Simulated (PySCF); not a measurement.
# BCCD(T)/STO-3G run of H2CO (formaldehyde)

What is the energy change on altering one bond length of H2CO (formaldehyde) at BCCD(T)/STO-3G? Input form: a Python script.

Program for the calculation: PySCF 2.14.0.

6 further runs of the same task are left out: 6 set aside as unsound or not needed.

**Experimental background.**

Formaldehyde is a planar molecule in its electronic ground state, X̃ ¹A₁. The ground-state rotational constants from earlier work, based on microwave frequencies and combination differences, are A″ = 281970.572 ± 0.024 MHz, B″ = 38836.0455 ± 0.0013 MHz and C″ = 34002.2034 ± 0.0012 MHz, as quoted in [1]. A fit to the Doppler-limited ultraviolet 2₀¹4₀³ band of the vapour at 293 K and 50 Pa gives 281970.85 ± 0.27, 38836.53 ± 0.27 and 34002.67 ± 0.16 MHz [1]. The two sets differ by less than 0.5 MHz, though for C″ this is about three times the fit uncertainty; the earlier set is the more precise. All these constants include zero-point motion. Those of the equilibrium structure are higher, by roughly 1 % for A and less for B and C.

The near-ultraviolet absorption leads to the Ã ¹A₂ state, which is pyramidal at equilibrium. Laser absorption at 293 K places the origin of the 2₀¹4₀³ band at 30340.08 cm⁻¹ and that of the 2₀²4₀¹ band at 919120592 ± 48 MHz, where the uncertainty is that of the fit only and the absolute accuracy is about 600 MHz [1]. Both upper levels carry quanta of C=O stretching and out-of-plane bending, so neither origin is a vertical or a 0–0 excitation energy. The upper-state constants A′, B′ and C′ are 246402.8 ± 4.0, 33158.0 ± 1.9 and 30268.8 ± 2.3 MHz for the level 2¹4³, and 259111.6 ± 4.3, 32952.3 ± 3.3 and 29764.4 ± 3.9 MHz for 2²4¹ [1]. Data at the high-wavenumber end were excluded from the 2₀¹4₀³ fit because line positions there were strongly perturbed [1].

Dual-comb spectroscopy of the vapour, at a resolution of 50 GHz, identified individual rovibronic transitions at 873.8, 874.6 and 875.4 THz (each ± 0.1 THz) in the 4₀³ band, and at 884.5 ± 0.2, 885.3 ± 0.2 and 886.2 ± 0.1 THz in the 2₀¹4₀¹ band [2]. These are not band maxima.

Photoionization of the gas, made by pyrolysis of paraformaldehyde, gives an appearance energy of 10.88 ± 0.04 eV for H₂CO⁺, from a linear extrapolation at threshold [3]. The source finds it in excellent agreement with the literature ionization energy [3].

The vibrational frequencies come from molecules in cold solids. In an argon matrix at 11 K, formaldehyde from irradiated methanol ice has its C=O stretch at 1742.1 cm⁻¹ and its CH₂ scissoring mode at 1499.1 cm⁻¹ [5]. Formaldehyde ice at 15 K absorbs near 1727 cm⁻¹ and at 1499 and 1253 cm⁻¹ [4]; the last band is probably the CH₂ rock. Formaldehyde formed from OCS and hydrogen atoms on amorphous water ice at 10 K has bands at 1720 and 1500 cm⁻¹ [6]. The C=O stretch is thus 15 to 22 cm⁻¹ lower in the ices than in argon, presumably through stronger intermolecular interactions, while the scissoring mode hardly moves. For the C=O stretch, the argon value is the closest of these to the free molecule. Harmonic frequencies for both modes lie higher than the observed fundamentals, by roughly 30 cm⁻¹, because of anharmonicity.

Sources

[1] "Spectroscopy of formaldehyde in the 30140-30790cm^-1 range" (2008, arXiv:0804.0207)
[2] "Broadband near-ultraviolet dual comb spectroscopy" (2023, arXiv:2312.07038)
[3] "Experimental Characterization of the Isomer-Selective Generation of the Astrochemically Relevant Hydroxymethylene Radical Cation (HCOH•+/DCOH•+)" (2024, doi:10.1021/acs.jpclett.4c02374)
[4] "H-atom addition and abstraction reactions in mixed CO, H2CO and CH3OH ices: an extended view on complex organic molecule formation" (2016, arXiv:1606.01049)
[5] "VIZSLA -- Versatile Ice Zigzag Sublimation Setup for Laboratory Astrochemistry" (2021, arXiv:2107.00445)
[6] "Successive H-atom addition to solid OCS on compact amorphous solid water" (2021, arXiv:2109.02296)

This is context; the session makes no direct comparison.

## 1. The system as given

H2CO has 4 atoms, charge 0, and is taken as a singlet. As SMILES, `C=O`. Geometry: relaxed at PBE0-D4/def2-TZVP.

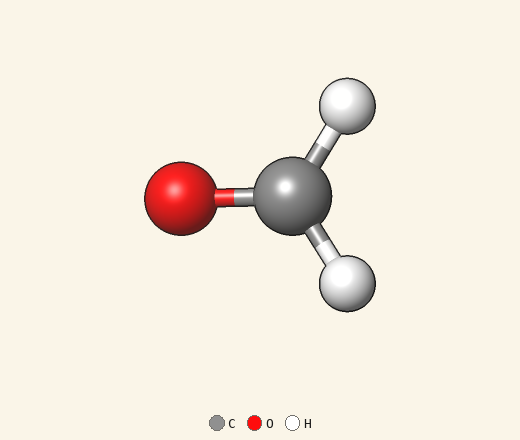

Viewed from a chosen angle; carbon grey, oxygen red, hydrogen white.

## 2. A single-point energy at BCCD(T)/STO-3G

The input, calc.py:

```python
from pyscf import gto, cc
from pyscf.cc.bccd import bccd_kernel_

system = gto.M(
    atom='C -0.002800 -0.002200 -0.003300; O 0.692000 0.544400 0.801300; H -0.544800 0.559700 -0.790500; H -0.144300 -1.101900 -0.007500',
    basis='sto-3g',
    max_memory=1860,
    verbose=4,
)

mf = system.RHF()
mf.conv_tol = 1e-10
mf.kernel()
if not mf.converged:
    mf = mf.newton().run(mf.mo_coeff, mf.mo_occ)

mycc = cc.CCSD(mf, frozen=2).run()
mycc = bccd_kernel_(mycc, diis=True)
e_t = mycc.ccsd_t()
e_tot = mycc.e_tot + e_t
print('Final energy', e_tot)
```

Launch:

```bash
$ OMP_NUM_THREADS=1 python calc.py
```

Log:

```text
PySCF version 2.14.0

[INPUT] num. atoms = 4
[INPUT] num. electrons = 16
[INPUT] charge = 0
[INPUT] spin (= nelec alpha-beta = 2S) = 0
[INPUT] symmetry False subgroup None
[INPUT] Mole.unit = angstrom
[INPUT] Symbol           X                Y                Z      unit          X                Y                Z       unit  Magmom
[INPUT]  1 C     -0.002800000000  -0.002200000000  -0.003300000000 AA   -0.005291233149  -0.004157397474  -0.006236096211 Bohr   0.0
[INPUT]  2 O      0.692000000000   0.544400000000   0.801300000000 AA    1.307690478199   1.028766902213   1.514237543614 Bohr   0.0
[INPUT]  3 H     -0.544800000000   0.559700000000  -0.790500000000 AA   -1.029522792663   1.057679711919  -1.493828501469 Bohr   0.0
[INPUT]  4 H     -0.144300000000  -1.101900000000  -0.007500000000 AA   -0.272687479775  -2.082289216658  -0.014172945934 Bohr   0.0

nuclear repulsion = 31.4580732013033
number of shells = 8
number of NR pGTOs = 36
number of NR cGTOs = 12
basis = sto-3g
ecp = {}

******** <class 'pyscf.scf.hf.RHF'> ********
method = RHF
initial guess = minao
damping factor = 0
level_shift factor = 0
DIIS = <class 'pyscf.scf.diis.CDIIS'>
diis_start_cycle = 1
diis_space = 8
diis_damp = 0
SCF conv_tol = 1e-10
SCF conv_tol_grad = None
SCF max_cycles = 50
direct_scf = True
direct_scf_tol = 1e-13
Set gradient conv threshold to 1e-05
Initial guess from minao.
init E= -112.526489941833
  HOMO = -0.249101249747896  LUMO = 0.113622384947212  gap/eV = 9.87021
cycle= 1 E= -112.209443831448  delta_E= 0.317  |g|= 0.619  |ddm|= 2.48
[... 18 lines left out ...]
converged SCF energy = -112.353177641695
[... 12 lines left out ...]
Init t2, MP2 energy = -112.46761285046  E_corr(MP2) -0.114435208765513
[... 11 lines left out ...]
CCSD converged
[... 25 lines left out ...]
CCSD converged
[... 23 lines left out ...]
CCSD converged
[... 3 lines left out ...]
******** <class 'pyscf.cc.ccsd.CCSD'> ********
CC2 = 0
CCSD nocc = 6, nmo = 10
frozen orbitals 2
max_cycle = 50
direct = 0
conv_tol = 1e-07
conv_tol_normt = 1e-05
diis_space = 6
diis_start_cycle = 0
diis_start_energy_diff = 1e+09
Init E_corr(CCSD) = -0.140809657637873
cycle = 1  E_corr(CCSD) = -0.140871700664751  dE = -6.20430269e-05  norm(t1,t2) = 0.000857187
cycle = 2  E_corr(CCSD) = -0.140839680878645  dE = 3.20197861e-05  norm(t1,t2) = 9.03426e-05
cycle = 3  E_corr(CCSD) = -0.140843888718298  dE = -4.20783965e-06  norm(t1,t2) = 3.13241e-05
cycle = 4  E_corr(CCSD) = -0.140843325662633  dE = 5.63055666e-07  norm(t1,t2) = 7.6621e-06
cycle = 5  E_corr(CCSD) = -0.140843309611647  dE = 1.60509861e-08  norm(t1,t2) = 1.43647e-06
CCSD converged
E(CCSD) = -112.4921055068932  E_corr = -0.1408433096116466
BCC iter:    2  E:    -112.492105506893  dE:    9.465e-06  |t1|:    1.972e-05

******** <class 'pyscf.cc.ccsd.CCSD'> ********
CC2 = 0
CCSD nocc = 6, nmo = 10
frozen orbitals 2
max_cycle = 50
direct = 0
conv_tol = 1e-07
conv_tol_normt = 1e-05
diis_space = 6
diis_start_cycle = 0
diis_start_energy_diff = 1e+09
Init E_corr(CCSD) = -0.14084331634818
cycle = 1  E_corr(CCSD) = -0.140843141849963  dE = 1.74498217e-07  norm(t1,t2) = 1.71351e-05
cycle = 2  E_corr(CCSD) = -0.140843270820738  dE = -1.28970775e-07  norm(t1,t2) = 2.91401e-06
cycle = 3  E_corr(CCSD) = -0.140843217219062  dE = 5.36016767e-08  norm(t1,t2) = 7.13128e-07
CCSD converged
E(CCSD) = -112.49210553219  E_corr = -0.1408432172190617
BCC iter:    3  E:    -112.492105532190  dE:   -2.530e-08  |t1|:    4.374e-07
CCSD(T) correction = -0.00244452989227965
Final energy -112.49455006208224
```

Run time: 0.76 s. Hardware: 1 thread of Arm Neoverse V2, shared host; peak memory 0.12 GiB.

## 3. The distorted shape, same level

The input, input.py:

```python
from pyscf import gto, cc
from pyscf.cc.bccd import bccd_kernel_

mol = gto.M(
    atom=[
    ('C', (0.025496, 0.217711, -0.002460)),
    ('O', (0.720296, 0.764311, 0.802140)),
    ('H', (-0.516504, 0.779611, -0.789660)),
    ('H', (-0.144300, -1.101900, -0.007500)),
],
    verbose=4,
    max_memory=1860,
    basis='sto-3g',
)

myscf = mol.RHF()
myscf.conv_tol = 1e-10
myscf.kernel()
if not myscf.converged:
    myscf = myscf.newton().run(myscf.mo_coeff, myscf.mo_occ)

mycc = cc.CCSD(myscf, frozen=2).run()
mycc = bccd_kernel_(mycc, diis=True)
e_t = mycc.ccsd_t()
energy = mycc.e_tot + e_t
print('E(%s) = %.9f' % ('BCCD(T)', energy))
```

Launch:

```bash
$ OMP_NUM_THREADS=1 python input.py
```

Log:

```text
PySCF version 2.14.0

[INPUT] num. atoms = 4
[INPUT] num. electrons = 16
[INPUT] charge = 0
[INPUT] spin (= nelec alpha-beta = 2S) = 0
[INPUT] symmetry False subgroup None
[INPUT] Mole.unit = angstrom
[INPUT] Symbol           X                Y                Z      unit          X                Y                Z       unit  Magmom
[INPUT]  1 C      0.025496000000   0.217711000000  -0.002460000000 AA    0.048180457272   0.411414164305  -0.004648726266 Bohr   0.0
[INPUT]  2 O      0.720296000000   0.764311000000   0.802140000000 AA    1.361162168620   1.444338463992   1.515824913559 Bohr   0.0
[INPUT]  3 H     -0.516504000000   0.779611000000  -0.789660000000 AA   -0.976051102242   1.473251273698  -1.492241131524 Bohr   0.0
[INPUT]  4 H     -0.144300000000  -1.101900000000  -0.007500000000 AA   -0.272687479775  -2.082289216658  -0.014172945934 Bohr   0.0

nuclear repulsion = 30.7700934875114
number of shells = 8
number of NR pGTOs = 36
number of NR cGTOs = 12
basis = sto-3g
ecp = {}

******** <class 'pyscf.scf.hf.RHF'> ********
method = RHF
initial guess = minao
damping factor = 0
level_shift factor = 0
DIIS = <class 'pyscf.scf.diis.CDIIS'>
diis_start_cycle = 1
diis_space = 8
diis_damp = 0
SCF conv_tol = 1e-10
SCF conv_tol_grad = None
SCF max_cycles = 50
direct_scf = True
direct_scf_tol = 1e-13
Set gradient conv threshold to 1e-05
[... 1 set-up line as earlier in the session ...]
init E= -112.369486816333
  HOMO = -0.234664223118234  LUMO = 0.12380330863748  gap/eV = 9.75440
cycle= 1 E= -112.182260038045  delta_E= 0.187  |g|= 0.619  |ddm|= 2.46
[... 18 lines left out ...]
converged SCF energy = -112.323756559179
[... 12 lines left out ...]
Init t2, MP2 energy = -112.447250952766  E_corr(MP2) -0.123494393586598
[... 12 lines left out ...]
CCSD converged
[... 25 lines left out ...]
CCSD converged
[... 23 lines left out ...]
CCSD converged
[... 3 lines left out ...]
******** <class 'pyscf.cc.ccsd.CCSD'> ********
CC2 = 0
CCSD nocc = 6, nmo = 10
frozen orbitals 2
max_cycle = 50
direct = 0
conv_tol = 1e-07
conv_tol_normt = 1e-05
diis_space = 6
diis_start_cycle = 0
diis_start_energy_diff = 1e+09
Init E_corr(CCSD) = -0.152850340964973
cycle = 1  E_corr(CCSD) = -0.152945262469969  dE = -9.4921505e-05  norm(t1,t2) = 0.00107651
cycle = 2  E_corr(CCSD) = -0.152893357611444  dE = 5.19048585e-05  norm(t1,t2) = 0.000139974
cycle = 3  E_corr(CCSD) = -0.152901797570704  dE = -8.43995926e-06  norm(t1,t2) = 5.77986e-05
cycle = 4  E_corr(CCSD) = -0.15290124844384  dE = 5.49126864e-07  norm(t1,t2) = 1.34053e-05
cycle = 5  E_corr(CCSD) = -0.152901185364781  dE = 6.30790591e-08  norm(t1,t2) = 3.97521e-06
CCSD converged
E(CCSD) = -112.4739790783948  E_corr = -0.1529011853647807
BCC iter:    2  E:    -112.473979078395  dE:    1.536e-05  |t1|:    4.344e-05

******** <class 'pyscf.cc.ccsd.CCSD'> ********
CC2 = 0
CCSD nocc = 6, nmo = 10
frozen orbitals 2
max_cycle = 50
direct = 0
conv_tol = 1e-07
conv_tol_normt = 1e-05
diis_space = 6
diis_start_cycle = 0
diis_start_energy_diff = 1e+09
Init E_corr(CCSD) = -0.152901122370984
cycle = 1  E_corr(CCSD) = -0.152900536277589  dE = 5.86093396e-07  norm(t1,t2) = 3.81437e-05
cycle = 2  E_corr(CCSD) = -0.152900915029969  dE = -3.78752381e-07  norm(t1,t2) = 6.30356e-06
cycle = 3  E_corr(CCSD) = -0.15290081171696  dE = 1.03313009e-07  norm(t1,t2) = 2.04901e-06
cycle = 4  E_corr(CCSD) = -0.152900838794055  dE = -2.70770951e-08  norm(t1,t2) = 6.45939e-07
CCSD converged
E(CCSD) = -112.47397923929  E_corr = -0.1529008387940552
BCC iter:    3  E:    -112.473979239290  dE:   -1.609e-07  |t1|:    1.757e-06
CCSD(T) correction = -0.00360618689829493
E(BCCD(T)) = -112.477585426
```

It took 0.74 s on 1 thread of Arm Neoverse V2, shared host; peak memory 0.12 GiB.

## 4. Summary of results

At BCCD(T)/STO-3G, 2 core orbitals frozen:

| quantity | value |
| --- | --- |
| first shape: total energy | -112.49455 Eh |
| first shape: correlation energy (2 core orbitals frozen) | -141.4 mEh |
| first shape: (T) correction | -2.44 mEh |
| distorted shape: total energy | -112.47759 Eh |
| distorted shape: correlation energy (2 core orbitals frozen) | -153.8 mEh |
| distorted shape: (T) correction | -3.61 mEh |
| energy change with the C1–H4 bond stretched from 1.109 to 1.330 Å | 0.462 eV |

In words: With the C1–H4 bond stretched from 1.109 to 1.330 Å the energy rises by 0.46 eV (10.6 kcal/mol). The first shape isn't relaxed at this level, so the change isn't measured from a minimum. The minimal basis adds a large error of its own. The triples (first shape) make up 1.7 % of the correlation energy. The triples (distorted shape) make up 2.3 % of the correlation energy.
